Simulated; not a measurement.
**Charge state +1 of V_O-H in LuAsO4 (I4_1/amd)**

How does the lattice of LuAsO4 (I4_1/amd) respond to V_O-H at charge +1, and which states lie at the filling edge? The model is a cell of 24 host atoms with 1 O taken out and 1 H put in.

Calculated with an electronic-structure code; plane-wave PAW DFT, LDA; relaxation and single points of a defect supercell at fixed charge in a uniform background.

## 1. Set-up

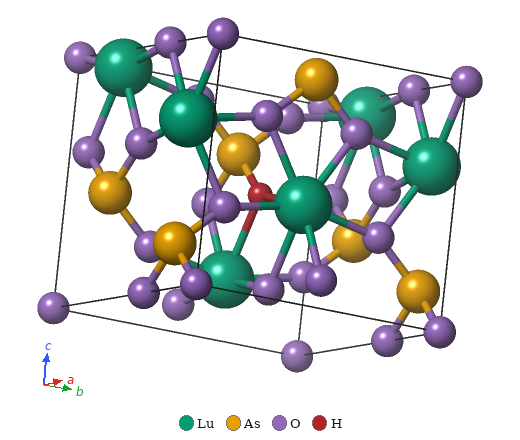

Start, viewed from a free direction; lutetium teal, arsenic orange, oxygen purple, hydrogen red. Bonds to atoms that aren't drawn are left out. Some periodic images of atoms are drawn too.

The cell holds 24 atoms: 4 Lu, 4 As, 15 O and 1 H. Cell: a = 6.870 Å, b = 6.870 Å, c = 6.169 Å, α = 90.0°, β = 90.0°, γ = 90.0°. It derives from LuAsO4 (space group I4_1/amd). Nearest the centre at fractional (0.184, 0.500, 0.570): H24 at 0.01 Å, As5 at 1.68 Å, Lu2 at 2.21 Å, Lu3 at 2.34 Å, O12 at 2.53 Å, O22 at 2.57 Å, O20 at 2.85 Å, O18 at 2.85 Å. The cell carries charge +1.

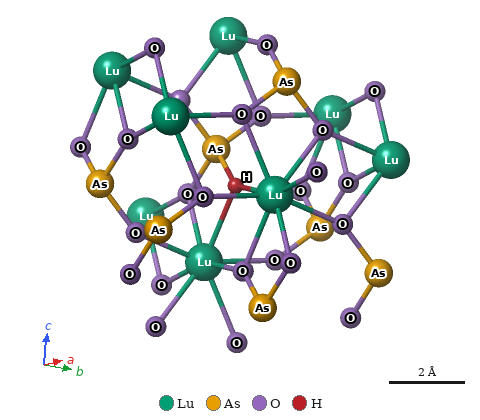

The atoms within 5 Å of the centre.

Known beforehand: the electronic dielectric constant, (3.56, 3.56, 4.07), and the static one, (9.12, 9.12, 10.40), computed on the host (DFPT, PBEsol, on the LDA cell), and a cell off the functional's own equilibrium shifts the ionic part.

The cell's shortest repeat is 6.2 Å.

## 2. Geometry, LDA

The atoms start from small random displacements, which break the site symmetry. Forces are taken at one point at (¼, ¼, ¼). The cell holds 1 electron fewer than the neutral one, with a uniform background that keeps it neutral on the whole.

Input file qp1.relax/input.yaml:

```yaml
crystal:
  lattice:
    - [6.86963235, 0.0, 0.0]
    - [0.0, 6.86963235, 0.0]
    - [0.0, 0.0, 6.16900656]
  atoms:
    - { symbol: Lu, position: [0.0, 0.0, 0.0] }
    - { symbol: Lu, position: [0.5, 0.5, 0.5] }
    - { symbol: Lu, position: [0.0, 0.5, 0.25] }
    - { symbol: Lu, position: [0.5, 0.0, 0.75] }
    - { symbol: As, position: [0.0, 0.5, 0.75] }
    - { symbol: As, position: [0.5, 0.0, 0.25] }
    - { symbol: As, position: [0.0, 0.0, 0.5] }
    - { symbol: As, position: [0.5, 0.5, 0.0] }
    - { symbol: O, position: [0.0, 0.18394508, 0.31995987] }
    - { symbol: O, position: [0.5, 0.68394508, 0.81995987] }
    - { symbol: O, position: [0.31605492, 0.0, 0.06995987] }
    - { symbol: O, position: [0.81605492, 0.5, 0.56995987] }
    - { symbol: O, position: [0.18394508, 0.5, 0.56995987] }
    - { symbol: O, position: [0.68394508, 0.0, 0.06995987] }
    - { symbol: O, position: [0.0, 0.81605492, 0.31995987] }
    - { symbol: O, position: [0.5, 0.31605492, 0.81995987] }
    - { symbol: O, position: [0.18394508, 0.0, 0.68004013] }
    - { symbol: O, position: [0.68394508, 0.5, 0.18004013] }
    - { symbol: O, position: [0.0, 0.31605492, 0.93004013] }
    - { symbol: O, position: [0.5, 0.81605492, 0.43004013] }
    - { symbol: O, position: [0.0, 0.68394508, 0.93004013] }
    - { symbol: O, position: [0.5, 0.18394508, 0.43004013] }
    - { symbol: O, position: [0.31605492, 0.5, 0.18004013] }
    - { symbol: O, position: [0.81605492, 0.0, 0.68004013] }
  supercell: [1, 1, 1]
  defects:
    - { vacancy: 12 }
    - { interstitial: { symbol: H, position: [0.184974, 0.5, 0.569797] } }
total_charge: 1
basis:
  ecutwfc: 420
  xc_grid: 2
hamiltonian:
  xc: lda
  pseudopotentials: { kind: paw, paw: { folder: soft_1 }, xc_functional: pbe }
kpoints:
  mp_grid: { grid: [1, 1, 1], shift: [0.25, 0.25, 0.25] }
scf:
  occupations: { method: fixed }
  max_iter: 60
output:
  forces: true
  charged_corrections:
    epsilon: [3.56, 3.56, 4.07]
    static_epsilon: [9.12, 9.12, 10.4]
    defect_position: [0.183945, 0.5, 0.56996]
relax:
  f_tol: 0.02
  max_steps: 80
  random_displacement: { seed: 1871 }
checkpoint:
  write: "../qp1.relax.run"
  compress: false
  write_wavefunctions: true
  write_every: 100000
```

Command:

```console
dft run input.yaml --threads 4 --pin off --max-ram 15073MiB --backend cpu --events-out ev --progress --plain --runs-dir out
```

Numbers of over 12 decimals in the logs are rounded to 6 here.

Output:

```text
[... repeated set-up lines and file paths are left out, and long positions are rounded to six places ...]
Engine: dft, aarch64-unknown-linux-gnu
Pseudopotentials: kind: paw
Pseudopotential: Lu, paw, valence charge 25, recommended cutoff 420 eV (normal), soft_1/Lu.paw
Pseudopotential: As, paw, valence charge 15, recommended cutoff 420 eV (normal), soft_1/As.paw
Pseudopotential: O, paw, valence charge 6, recommended cutoff 420 eV (normal), soft_1/O.paw
Pseudopotential: H, paw, valence charge 1, recommended cutoff 420 eV (normal), soft_1/H.paw
Functional definition: SPW92
  exchange = slater_x
  correlation = pw_c
Crystal: 24 atoms, lattice volume = 291.127 Å³
Basis set: ecut = 420 eV, 5713 PW (Γ), exchange–correlation on 96×96×90 points (8 copies of the dense FFT grid, shifted against one another)
Bands: 150, of which v1, the nominal top of the filled ones, is band 125 counted from 1 (124 counted from 0)
Symmetry: 1 space group operations
k-points: 1
Non-local potential: Lu, projectors of the file, l = 0: 3, l = 1: 2, l = 2: 2, l = 3: 3
Non-local potential: As, projectors of the file, l = 0: 2, l = 1: 2, l = 2: 3, l = 3: 1
Non-local potential: O, projectors of the file, l = 0: 2, l = 1: 2, l = 2: 1
Non-local potential: H, projectors of the file, l = 0: 2, l = 1: 1
PAW form: soft (Blöchl's): semilocal exchange-correlation on the pseudo side does not see the compensation charge
PAW frozen core: Lu, regenerated for the run's functional, and the local potential with it (the file was generated under x = pbe(κ = 0.804, μ = 0.219515), c = pbe(β = 0.066725))
PAW frozen core: As, regenerated for the run's functional, and the local potential with it (the file was generated under x = pbe(κ = 0.804, μ = 0.219515), c = pbe(β = 0.066725))
PAW frozen core: O, regenerated for the run's functional, and the local potential with it (the file was generated under x = pbe(κ = 0.804, μ = 0.219515), c = pbe(β = 0.066725))
PAW one-centre angular grid: Lu, 590 points (default); XC on 64 Gauss nodes
PAW one-centre angular grid: As, 590 points (default); XC on 64 Gauss nodes
PAW one-centre angular grid: O, 110 points (default); XC on 64 Gauss nodes
PAW one-centre angular grid: H, 110 points (default); XC on 64 Gauss nodes
Initial density: superposition of atomic densities (chi_scale 0.1, normalization cell, long waves kept (reshape's long-wave potential 0.14 eV rms))
Initial wavefunctions: pseudopotential atomic-orbital guess
Functional: x = slater, c = lda
SCF iter   1: F=—  HF=-85468.297835 eV  |F-HF|=—  |Δ(HF+E_count)|=         —  Δρ=1.30e-1  dr2=8.76e1  ethr=3.10e-3  ⟨swp⟩=5.0  Hψ=499  notcnv=0  defer=22
preconditioner: auto → Resta (q_TF=auto, 2.660 Å⁻¹)  ε∞=4.1  [insulator: Δε(μ)=2.177 eV  Ē_g=18.976 eV  n_scr=84 (ndim 8)  ℏωp=33.1 eV  f_vac=0.018  ε∞_Penn≈4.1]
SCF iter   2: F=—  HF=-85445.367746 eV  |F-HF|=—  |Δ(HF+E_count)|=    2.29e1  Δρ=4.88e-2  dr2=1.17e1  ethr=3.10e-3  ⟨swp⟩=4.0  Hψ=488  notcnv=0  defer=22
SCF iter   3: F=—  HF=-85441.152645 eV  |F-HF|=—  |Δ(HF+E_count)|=    4.22e0  Δρ=3.46e-2  dr2=4.26e0  ethr=3.10e-3  ⟨swp⟩=4.0  Hψ=426  notcnv=0  defer=19
SCF iter   4: F=—  HF=-85438.501971 eV  |F-HF|=—  |Δ(HF+E_count)|=    2.65e0  Δρ=1.29e-2  dr2=4.23e-1  ethr=1.70e-3  ⟨swp⟩=4.0  Hψ=346  notcnv=0  defer=22
SCF iter   5: F=—  HF=-85438.734651 eV  |F-HF|=—  |Δ(HF+E_count)|=   2.33e-1  Δρ=9.12e-3  dr2=2.09e-1  ethr=1.69e-4  ⟨swp⟩=4.0  Hψ=423  notcnv=0  defer=23
SCF iter   6: F=—  HF=-85438.667359 eV  |F-HF|=—  |Δ(HF+E_count)|=   6.73e-2  Δρ=2.58e-3  dr2=2.22e-2  ethr=8.37e-5  ⟨swp⟩=4.0  Hψ=305  notcnv=0  defer=23
SCF iter   7: F=—  HF=-85438.662111 eV  |F-HF|=—  |Δ(HF+E_count)|=   5.25e-3  Δρ=1.43e-3  dr2=4.99e-3  ethr=8.86e-6  ⟨swp⟩=4.0  Hψ=423  notcnv=0  defer=23
SCF iter   8: F=—  HF=-85438.659775 eV  |F-HF|=—  |Δ(HF+E_count)|=   2.34e-3  Δρ=6.31e-4  dr2=1.34e-3  ethr=2.00e-6  ⟨swp⟩=3.0  Hψ=308  notcnv=0  defer=23
SCF iter   9: F=—  HF=-85438.660183 eV  |F-HF|=—  |Δ(HF+E_count)|=   4.08e-4  Δρ=3.41e-4  dr2=3.16e-4  ethr=5.38e-7  ⟨swp⟩=3.0  Hψ=383  notcnv=0  defer=23
SCF iter  10: F=—  HF=-85438.660181 eV  |F-HF|=—  |Δ(HF+E_count)|=   1.97e-6  Δρ=1.21e-4  dr2=3.25e-5  ethr=1.26e-7  ⟨swp⟩=2.0  Hψ=256  notcnv=0  defer=23
SCF iter  11: F=-85438.660175 eV  HF=-85438.660183 eV  |F-HF|=8.86e-6  |Δ(HF+E_count)|=   2.04e-6  Δρ=6.27e-5  dr2=8.66e-6  ethr=4.00e-9  ⟨swp⟩=6.0  Hψ=779  notcnv=0
SCF 1 converged in 11 iterations: F = -85438.660175 eV  dr2 = 8.66e-6
  greatest PAW one-centre occupation: 1.000 electrons in one spin orbital (limit 2), on the As atom at site 7 (counted from 0), in its partial waves of l = 2
relax step   1: F+E_penalty+E_count = -85438.66017452 eV  Δ(F+E_penalty+E_count) = +0.000e0 eV  max|allowed force component| = 4.619e0 eV/Å  Δτ_max = 0.0000 Å  (11 SCF iters, dr2 threshold 1.00e-5 eV, accepted)
[... the SCF cycles and remarks between the steps are left out from here to the last step ...]
relax step   2: F+E_penalty+E_count = -85440.07184023 eV  Δ(F+E_penalty+E_count) = -1.412e0 eV  max|allowed force component| = 1.811e0 eV/Å  Δτ_max = 0.1949 Å  (8 SCF iters, dr2 threshold 1.00e-4 eV, accepted)
relax step   3: F+E_penalty+E_count = -85440.43072852 eV  Δ(F+E_penalty+E_count) = -3.589e-1 eV  max|allowed force component| = 4.056e-1 eV/Å  Δτ_max = 0.2000 Å  (8 SCF iters, dr2 threshold 1.00e-4 eV, accepted)
relax step   4: F+E_penalty+E_count = -85440.46465279 eV  Δ(F+E_penalty+E_count) = -3.392e-2 eV  max|allowed force component| = 1.323e-1 eV/Å  Δτ_max = 0.1263 Å  (7 SCF iters, dr2 threshold 1.03e-5 eV, accepted)
relax step   5: F+E_penalty+E_count = -85440.46782638 eV  Δ(F+E_penalty+E_count) = -3.174e-3 eV  max|allowed force component| = 1.250e-1 eV/Å  Δτ_max = 0.0850 Å  (8 SCF iters, dr2 threshold 1.09e-6 eV, accepted)
relax step   6: F+E_penalty+E_count = -85440.47033667 eV  Δ(F+E_penalty+E_count) = -2.510e-3 eV  max|allowed force component| = 5.531e-2 eV/Å  Δτ_max = 0.0372 Å  (7 SCF iters, dr2 threshold 1.66e-6 eV, accepted)
relax step   7: F+E_penalty+E_count = -85440.47089702 eV  Δ(F+E_penalty+E_count) = -5.604e-4 eV  max|allowed force component| = 2.239e-2 eV/Å  Δτ_max = 0.0375 Å  (8 SCF iters, dr2 threshold 5.98e-7 eV, accepted)
relax step   8: F+E_penalty+E_count = -85440.47103117 eV  Δ(F+E_penalty+E_count) = -1.341e-4 eV  max|allowed force component| = 9.459e-3 eV/Å  Δτ_max = 0.0298 Å  (8 SCF iters, accepted)
SCF iter   1: F=—  HF=-85440.471609 eV  |F-HF|=—  |Δ(HF+E_count)|=         —  Δρ=8.00e-4  dr2=9.81e-4  ethr=4.68e-6  ⟨swp⟩=6.0  Hψ=322  notcnv=0  defer=23
SCF iter   2: F=—  HF=-85440.471335 eV  |F-HF|=—  |Δ(HF+E_count)|=   2.73e-4  Δρ=4.08e-4  dr2=2.55e-4  ethr=3.92e-7  ⟨swp⟩=2.0  Hψ=259  notcnv=0  defer=23
SCF iter   3: F=—  HF=-85440.471292 eV  |F-HF|=—  |Δ(HF+E_count)|=   4.38e-5  Δρ=1.35e-4  dr2=2.93e-5  ethr=1.02e-7  ⟨swp⟩=3.0  Hψ=258  notcnv=0  defer=23
SCF iter   4: F=—  HF=-85440.471114 eV  |F-HF|=—  |Δ(HF+E_count)|=   1.77e-4  Δρ=8.68e-5  dr2=1.61e-5  ethr=1.17e-8  ⟨swp⟩=4.0  Hψ=381  notcnv=0  defer=22
SCF iter   5: F=—  HF=-85440.471111 eV  |F-HF|=—  |Δ(HF+E_count)|=   3.62e-6  Δρ=2.90e-5  dr2=1.71e-6  ethr=6.42e-9  ⟨swp⟩=2.0  Hψ=232  notcnv=0  defer=22
SCF iter   6: F=—  HF=-85440.471111 eV  |F-HF|=—  |Δ(HF+E_count)|=   3.11e-7  Δρ=1.01e-5  dr2=2.41e-7  ethr=6.83e-10  ⟨swp⟩=3.0  Hψ=346  notcnv=0  defer=22
SCF iter   7: F=-85440.471110 eV  HF=-85440.471110 eV  |F-HF|=5.23e-8  |Δ(HF+E_count)|=   1.17e-7  Δρ=6.37e-6  dr2=8.58e-8  ethr=4.00e-11  ⟨swp⟩=7.0  Hψ=881  notcnv=0
SCF 9 converged in 7 iterations: F = -85440.471110 eV  dr2 = 8.58e-8
relax step   9: F+E_penalty+E_count = -85440.47111034 eV  Δ(F+E_penalty+E_count) = -7.917e-5 eV  max|allowed force component| = 4.485e-3 eV/Å  Δτ_max = 0.0162 Å  (7 SCF iters, accepted)
NSCF: frozen V_eff on 1 k-points
the band table was solved once a step of the walk had ended and its energy, with any forces and stress, was formed, with the checks that follow a solve (768 applications of the Hamiltonian). They found nothing against the state; [...]
SCF converged after 7 iterations
Free energy (F): -85440.471110 eV
Harris-Foulkes:  -85440.471110 eV  (|F-HF|=5.23e-8)
Internal energy: -85440.471110 eV  (E = F + TS)
E sigma→0 (E₀):  -85440.471110 eV
Fermi energy:    8.206773 eV
--- Per-component energies (eV) ---
  E_band       = -1218.060947
  E_kinetic    = 4598.372772
  E_local      = -42531.338723  (includes V_loc(G=0)·N_el)
  E_nonlocal   = 2044.448885
  E_hartree    = 18709.734618
  E_xc         = -2162.410181
  E_vxc        = -2665.733749  (∫ρ·V_xc dr)
  E_paw        = -38750.146540  (= ΣΔE_a)
  E_vpaw       = -83.288156  (= ΣTr[D̂ρ^β])
  E_aug_tail   = 0.010828  (compensation charges beyond the density's cutoff)
  E_ewald      = -27368.170586
  E_core_change = 19.027818  (= ΣΔE_core)
  E_smearing   = -0.000000  (= −TS)
  E_closure    = 0.000000  (closes the sum)
  E_deformation_potential = 17.777424  (in the stress; not in F)
  Σ components = -85440.471110   (vs F -85440.471110, Δ=0.00e0)
--- Forces (eV/Å), atoms counted from 1 ---
  atom   1  Lu    -0.00021080    -0.00313160    -0.00061267
  atom   2  Lu     0.00093293    -0.00108131    -0.00037769
  atom   3  Lu     0.00209693     0.00150154    -0.00090275
  atom   4  Lu    -0.00103576     0.00129298    -0.00084494
  atom   5  As     0.00205467     0.00075595     0.00430390
  atom   6  As     0.00040410     0.00230234    -0.00189100
  atom   7  As     0.00069944     0.00008386    -0.00157566
  atom   8  As    -0.00329560    -0.00071243    -0.00105950
  atom   9  O      0.00002834     0.00153766     0.00005580
  atom  10  O      0.00078535     0.00074961    -0.00104920
  atom  11  O     -0.00028321    -0.00034446     0.00070595
  atom  12  O     -0.00449027     0.00001661     0.00200000
  atom  13  O      0.00105498    -0.00058518    -0.00012413
  atom  14  O     -0.00028961    -0.00096453     0.00000669
  atom  15  O      0.00175341     0.00038199     0.00027675
  atom  16  O     -0.00018244    -0.00074777     0.00014170
  atom  17  O      0.00188517    -0.00012315    -0.00252389
  atom  18  O     -0.00268219     0.00014605     0.00110192
  atom  19  O      0.00012977    -0.00174864     0.00011116
  atom  20  O     -0.00049030    -0.00148091     0.00104674
  atom  21  O      0.00009571    -0.00080408     0.00042545
  atom  22  O      0.00221606     0.00116692     0.00053162
  atom  23  O     -0.00040996     0.00091579     0.00176890
  atom  24  H     -0.00088850     0.00124776    -0.00150421
  max |Σ_I F_I| component: 3.75e-4 eV/Å
--- Charged-cell corrections in eV (Makov–Payne, q = +1.000 e, ε = [9.120, 9.120, 10.400]) ---
  F (periodic)     = -85440.471110  (uncorrected; the corrections below are reported, never added to it)
  E_corr1          = +0.320206  (monopole, q²α_M/2ε̄L, of the cell on which ε is isotropic)
  F Makov-Payne    = -85440.150904  (F + E_corr1; no measured alignment; for a localised charge, not one spread in a band: unchecked)
  no potential alignment in this run, which stands beside a crystal: run the host's input off dft write-host-input, and read the two finished runs by dft place-levels (neither reads a slab, a wire or a sheet, whose cell leaves a vacuum)
--- Band table (eV) ---
  k-point 0: bands = ["-44.8228", "-44.6662", "-44.2566", "-44.1238", [... 142 left out ...] "17.3940", "17.4715", "17.6064", "17.7788"]
--- Relaxed structure (9 steps of the walk, 9 accepted, 0 SCFs on fresh bases) ---
  F+E_penalty+E_count = -85440.47111034 eV   max|allowed force component| = 4.485e-3 eV/Å
  atoms:
    - { symbol: Lu, position: [0.001937, 0.003599, -0.000259] }
    - { symbol: Lu, position: [0.522759, 0.498763, 0.495513] }
    - { symbol: Lu, position: [-0.013066, 0.501773, 0.229631] }
    - { symbol: Lu, position: [0.500201, -0.000764, 0.750695] }
    - { symbol: As, position: [0.001695, 0.506990, 0.748685] }
    - { symbol: As, position: [0.500947, -0.000528, 0.250650] }
    - { symbol: As, position: [0.001178, 0.001724, 0.499335] }
    - { symbol: As, position: [0.482631, 0.498390, 0.000618] }
    - { symbol: O, position: [0.009564, 0.189670, 0.321887] }
    - { symbol: O, position: [0.483025, 0.679541, 0.815542] }
    - { symbol: O, position: [0.317445, -0.002338, 0.069977] }
    - { symbol: O, position: [0.831833, 0.498436, 0.554757] }
    - { symbol: O, position: [0.685798, 0.003763, 0.070909] }
    - { symbol: O, position: [0.006143, 0.813113, 0.323108] }
    - { symbol: O, position: [0.476483, 0.319514, 0.812755] }
    - { symbol: O, position: [0.183270, -0.004959, 0.681951] }
    - { symbol: O, position: [0.676590, 0.492516, 0.168331] }
    - { symbol: O, position: [0.005114, 0.319252, 0.919968] }
    - { symbol: O, position: [0.503989, 0.813071, 0.429679] }
    - { symbol: O, position: [-0.018316, 0.687869, 0.927649] }
    - { symbol: O, position: [0.497020, 0.184390, 0.431489] }
    - { symbol: O, position: [0.308250, 0.502616, 0.196378] }
    - { symbol: O, position: [0.815679, 0.005856, 0.677262] }
    - { symbol: H, position: [0.189963, 0.527795, 0.620803] }
```

Wall time 19 s (4 threads of Arm Neoverse V2, shared host); peak memory 0.6 GiB.

Step by step:

| step | energy less that of the first step (eV) | largest force component (eV/Å) |
| --- | --- | --- |
| 1 | 0.0000 | 4.6192 |
| 2 | -1.4117 | 1.8111 |
| 3 | -1.7706 | 0.4056 |
| 4 | -1.8045 | 0.1323 |
| 5 | -1.8077 | 0.1250 |
| 6 | -1.8102 | 0.0553 |
| 7 | -1.8107 | 0.0224 |
| 8 | -1.8109 | 0.0095 |
| 9 | -1.8109 | 0.0045 |

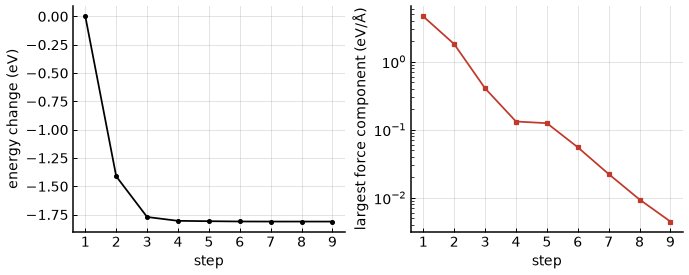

Energy and largest force along the relaxation.

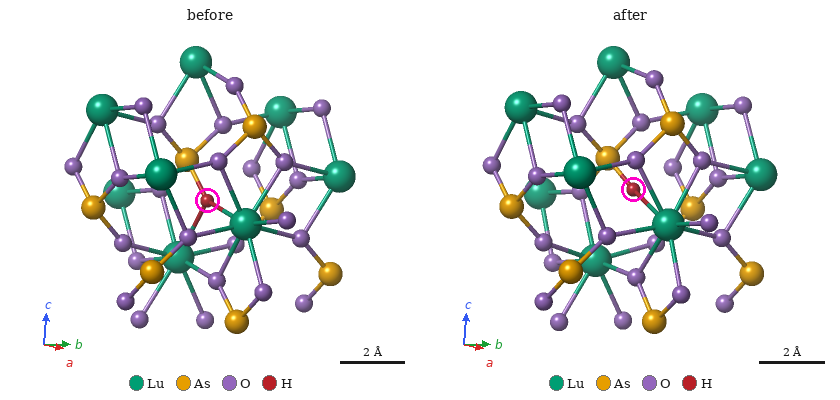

Before and after: the atoms that start within 5 Å of the centre. H24, which moves most, is ringed if it is among them.

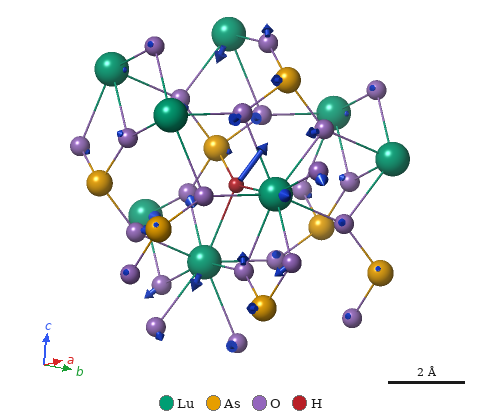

Displacements in the relaxation from the typed sites near the centre, exaggerated, the mean shift taken out; the longest in the cell stands for 0.37 Å.

The atoms that moved most (Å, from the sites as typed, ahead of the random displacement, the mean shift of all atoms taken out):

| atom | dx | dy | dz | length |
| --- | --- | --- | --- | --- |
| H24 | 0.043 | 0.179 | 0.315 | 0.365 |
| Lu2 | 0.165 | -0.020 | -0.027 | 0.169 |
| O15 | -0.153 | 0.012 | -0.044 | 0.159 |
| O12 | 0.117 | -0.022 | -0.093 | 0.151 |
| Lu3 | -0.081 | 0.001 | -0.125 | 0.149 |
| O20 | -0.117 | 0.015 | -0.014 | 0.119 |
| O10 | -0.108 | -0.042 | -0.027 | 0.119 |
| As8 | -0.110 | -0.023 | 0.004 | 0.113 |

Final coordinates:

```xyz
24
Lattice="6.8696 0.0000 0.0000 0.0000 6.8696 0.0000 0.0000 0.0000 6.1690" Properties=species:S:1:pos:R:3 pbc="T T T"
Lu    0.0133    0.0247   -0.0016
Lu    3.5912    3.4263    3.0568
Lu   -0.0898    3.4470    1.4166
Lu    3.4362   -0.0052    4.6310
As    0.0116    3.4828    4.6186
As    3.4413   -0.0036    1.5463
As    0.0081    0.0118    3.0804
As    3.3155    3.4238    0.0038
O     0.0657    1.3030    1.9857
O     3.3182    4.6682    5.0311
O     2.1807   -0.0161    0.4317
O     5.7144    3.4241    3.4223
O     4.7112    0.0259    0.4374
O     0.0422    5.5858    1.9933
O     3.2733    2.1949    5.0139
O     1.2590   -0.0341    4.2070
O     4.6479    3.3834    1.0384
O     0.0351    2.1931    5.6753
O     3.4622    5.5855    2.6507
O    -0.1258    4.7254    5.7227
O     3.4143    1.2667    2.6619
O     2.1176    3.4528    1.2115
O     5.6034    0.0402    4.1780
H     1.3050    3.6258    3.8297
```

The largest force component ends at 0.0045 eV/Å, within the tolerance of 0.02 eV/Å. The energy fell by 1.81 eV, counted from the randomly displaced start.

Neighbours of the ideal centre at the end:

| atom | distance (Å) |
| --- | --- |
| H24 | 0.370 |
| As5 | 1.669 |
| Lu2 | 2.372 |
| O12 | 2.421 |
| O22 | 2.458 |
| Lu3 | 2.498 |
| O18 | 2.777 |
| O15 | 2.796 |
| O10 | 2.835 |

Neighbours of the added atoms: H24: As5 1.52, Lu2 2.42, O12 2.50 Å.

(Part 1 of 2 ends here.)

[Logs are printed without paths, hosts, clocks, repeated set-up lines and the standing remarks that a program may print on its own settings, such as how far it seeks lower states.]

[Hosts, paths, dates, database ids (printed as entryN), source tags and the programs' standing remarks are cut or masked in the printed files.]

[A defect's name tells the site on which it was built; relaxed atoms can leave that site.]

[For some hosts the program warned that the k-mesh of the response run may be too coarse for force constants and the static dielectric constant; such warnings are not shown here.]
